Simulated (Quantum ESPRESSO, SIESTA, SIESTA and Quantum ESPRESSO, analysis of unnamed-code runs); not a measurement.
# V_Cl in SrCl2 (Fm-3m): how far do the levels depend on the basis, the mesh and the program? (SIESTA and Quantum ESPRESSO)

Question: at which Fermi levels does V_Cl in SrCl2 (Fm-3m) change its charge, and how much of the answer depends on the basis, the mesh and the program? The model is a cell of 54 host atoms with 1 Cl taken out.

Program: SIESTA and Quantum ESPRESSO. Level of theory: SIESTA numerical-orbital DFT, PBEsol, DZP basis, PseudoDojo 0.4.1 potentials converted to PSML; charged supercells in a uniform background, point-charge correction with alignment at far sites. Results are calculated unless marked as measured.

## Step 1: Starting point

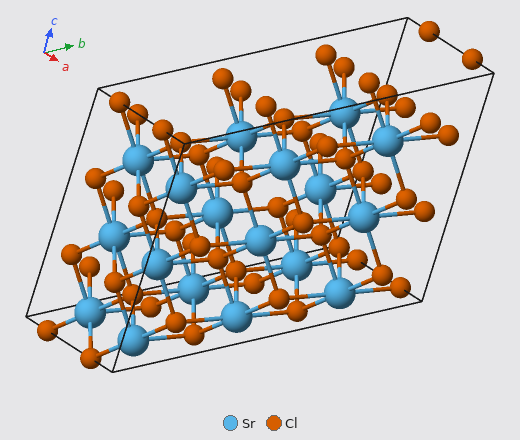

Start, viewed slightly off an axis; strontium blue, chlorine orange. Bonds to atoms that aren't drawn are left out. Some periodic images of atoms are drawn too.

The cell holds 53 atoms: 18 Sr and 35 Cl. Its edges and angles: a = 9.867 Å, b = 14.801 Å, c = 14.801 Å, α = 60.0°, β = 60.0°, γ = 60.0°. It derives from SrCl2 (space group Fm-3m). Nearest the centre at fractional (0.625, 0.417, 0.417): Sr42 at 3.02 Å, Sr13 at 3.02 Å, Sr48 at 3.02 Å, Sr40 at 3.02 Å, Cl11 at 3.49 Å, Cl5 at 3.49 Å, Cl29 at 3.49 Å, Cl14 at 3.49 Å.

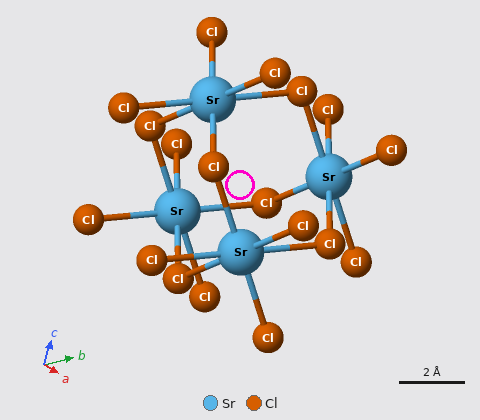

The atoms within 5 Å of the centre. A ring marks the centre wherever it is empty.

As a file:

```xyz
53
Lattice="0.0001 6.9772 6.9772 10.4658 0.0001 10.4658 10.4658 10.4658 0.0001" Properties=species:S:1:pos:R:3 pbc="T T T"
Sr    0.0000    0.0000    0.0000
Cl    5.2329    5.2329    5.2329
Cl    1.7443    1.7443    1.7443
Sr    3.4886    3.4886    0.0000
Cl    8.7215    8.7215    5.2330
Cl    5.2329    5.2329    1.7444
Sr    6.9772    6.9772    0.0001
Cl   12.2101   12.2101    5.2330
Cl    8.7215    8.7215    1.7444
Sr    3.4886    0.0000    3.4886
Cl    8.7215    5.2330    8.7215
Cl    5.2329    1.7444    5.2329
Sr    6.9772    3.4886    3.4886
Cl   12.2101    8.7216    8.7216
Cl    8.7215    5.2329    5.2329
Sr   10.4658    6.9772    3.4887
Cl   15.6987   12.2101    8.7216
Cl   12.2101    8.7215    5.2330
Sr    6.9772    0.0001    6.9772
Cl   12.2101    5.2330   12.2101
Cl    8.7215    1.7444    8.7215
Sr   10.4658    3.4887    6.9772
Cl   15.6987    8.7216   12.2101
Cl   12.2101    5.2330    8.7215
Sr   13.9544    6.9773    6.9773
Cl   19.1873   12.2102   12.2102
Cl   15.6987    8.7216    8.7216
Sr    0.0000    3.4886    3.4886
Cl    5.2330    8.7215    8.7215
Cl    1.7444    5.2329    5.2329
Sr    3.4886    6.9772    3.4886
Cl    8.7216   12.2101    8.7216
Cl    5.2329    8.7215    5.2329
Sr    6.9772   10.4658    3.4887
Cl   12.2101   15.6987    8.7216
Cl    8.7215   12.2101    5.2330
Sr    3.4886    3.4886    6.9772
Cl    8.7216    8.7216   12.2101
Cl    5.2329    5.2329    8.7215
Sr    6.9772    6.9772    6.9772
Cl   12.2101   12.2101   12.2101
Sr   10.4658   10.4658    6.9773
Cl   15.6987   15.6987   12.2102
Cl   12.2101   12.2101    8.7216
Sr    6.9772    3.4887   10.4658
Cl   12.2101    8.7216   15.6987
Cl    8.7215    5.2330   12.2101
Sr   10.4658    6.9773   10.4658
Cl   15.6987   12.2102   15.6987
Cl   12.2101    8.7216   12.2101
Sr   13.9544   10.4659   10.4659
Cl   19.1873   15.6988   15.6988
Cl   15.6987   12.2102   12.2102
```

Known beforehand: the electronic dielectric constant, 3.02, and the static one, 7.83, from a response run on this crystal (DFPT, PBEsol, Quantum ESPRESSO) at that run's own cell.

The cell's shortest repeat is 9.9 Å.

The primitive cell was relaxed at this level beforehand, to 84.91 Å³.

The defect-free supercell was relaxed beforehand, from displaced atoms: they ended at most 0.01 Å from the sites they started about, so the symmetric structure holds.

## Step 2: Band edges

Levels are counted from the valence top, which comes from the unit cell, dense mesh; the energy of the host comes from the defect-free supercell at the defects' own k-points, so that the host's part of the sampling error cancels.

Contents of host.fdf:

```
SystemName                      SrCl2
SystemLabel                     host
NumberOfSpecies                 2
NumberOfAtoms                   3
%block ChemicalSpeciesLabel
  1   38 Sr
  2   17 Cl
%endblock ChemicalSpeciesLabel
LatticeConstant                 1.0 Ang
%block LatticeVectors
     0.000048000     3.488589000     3.488589000
     3.488589000     0.000048000     3.488589000
     3.488589000     3.488589000     0.000048000
%endblock LatticeVectors
AtomicCoordinatesFormat         Fractional
%block AtomicCoordinatesAndAtomicSpecies
     0.000000000     0.000000000     0.000000000  1
     0.750000358     0.750000358     0.750000358  2
     0.249999642     0.249999642     0.249999642  2
%endblock AtomicCoordinatesAndAtomicSpecies
%block kgrid.MonkhorstPack
    8   0   0  0.00
    0   8   0  0.00
    0   0   8  0.00
%endblock kgrid.MonkhorstPack
XC.Functional                   GGA
XC.Authors                      PBEsol
PAO.BasisSize                   DZP
PAO.EnergyShift                 0.005 Ry
Mesh.Cutoff                     300 Ry
OccupationFunction              FD
ElectronicTemperature           0.01 eV
MaxSCFIterations                150
SCF.MustConverge                true
SCF.Mixer.Method                Pulay
SCF.Mixer.Weight                0.2
SCF.Mixer.History               10
SCF.DM.Tolerance                1.0e-4
SCF.H.Tolerance                 1.0e-3 eV
WriteForces                     true
Charge.Mulliken                 end
```

On the command line:

```sh
OMP_NUM_THREADS=1 siesta host.fdf > host.out
```

The log of the run:

```text
Version         : 5.4.2

                           ***********************
                           *  WELCOME TO SIESTA  *
                           ***********************

[...]
reinit: Reading from file host.fdf

reinit: -----------------------------------------------------------------------
reinit: System Name: SrCl2
reinit: -----------------------------------------------------------------------
reinit: System Label: host
reinit: -----------------------------------------------------------------------

initatom: Reading input for the pseudopotentials and atomic orbitals ----------
Species number:   1 Atomic number:   38 Label: Sr
Species number:   2 Atomic number:   17 Label: Cl

[... pseudopotential checks and orbital generation ...]

prinput: Basis input

PAO.BasisType split

%block ChemicalSpeciesLabel
    1   38 Sr                      # Species index, atomic number, species label
    2   17 Cl                      # Species index, atomic number, species label
%endblock ChemicalSpeciesLabel

%block PAO.Basis                 # Define Basis set
# WARNING: This information might be incomplete!
[...]
(Free)E + p*V (eV/cell)    -1826.6193
Target enthalpy (eV/cell)    -1826.6134
[...]
siesta: Final energy (eV):
siesta:  Band Struct. =    -401.960638
siesta:       Kinetic =     553.299337
siesta:       Hartree =     313.675195
siesta:         Exch. =    -430.833914
siesta:         Corr. =     -38.722598
siesta:   Exch.-corr. =    -469.556511
siesta:  Ion-electron =   -1198.995288
siesta:       Ion-ion =   -1025.036139
siesta:         Total =   -1826.613407
siesta:         Fermi =      -3.149676
[...]
siesta: Stress tensor (static) (eV/Ang**3):
siesta:     0.000070   -0.000003   -0.000003
siesta:    -0.000003    0.000070   -0.000003
siesta:    -0.000003   -0.000003    0.000070
[...]
siesta: Cell volume =         84.912270 Ang**3
[...]
siesta: Pressure (static):
siesta:                Solid            Molecule  Units
siesta:          -0.00000076         -0.00000078  Ry/Bohr**3
siesta:          -0.00006995         -0.00007152  eV/Ang**3
siesta:          -0.11207311         -0.11458132  kBar
[...]
mulliken: Qtot =       24.000

Mulliken Atomic Populations:
Atom #   charge [q] valence [e]  Species
     1     0.988181    9.011819  Sr
     2    -0.494091    7.494091  Cl
     3    -0.494091    7.494091  Cl
 Total     0.000000

Job completed
```

It took 22 s on 1 MPI rank of Intel Xeon Platinum 8175M at 2.50GHz (Skylake/Cascade Lake), shared host; peak memory 0.22 GiB.

The gap at this level is 5.00 eV.

Test of the sampling: at one point at (¼, ¼, ¼) the host's energy lies under 1 meV an atom below its value on the primitive cell's dense mesh, close enough for the relaxations.

(Part 1 of 6 ends here.)

[Logs are printed without paths, hosts, clocks, repeated set-up lines and the standing remarks that a program may print on its own settings, such as how far it seeks lower states.]

[Hosts, paths, dates, database ids (printed as entryN), source tags and the programs' standing remarks are cut or masked in the printed files.]

[For some hosts the program warned that the k-mesh of the response run may be too coarse for force constants and the static dielectric constant; such warnings are not shown here.]

[Charge tables in the logs are Mulliken or Hirshfeld populations, whose sizes and signs can differ; where basis functions stand at a vacancy, SIESTA counts their charge against the missing atom's valence.]

[In relaxation paths of CP2K, step 0 can be the structure after the first move, since the trajectory file begins there, and the last row can be the final structure solved once more.]

[This study's Quantum ESPRESSO runs used version 7.5.]
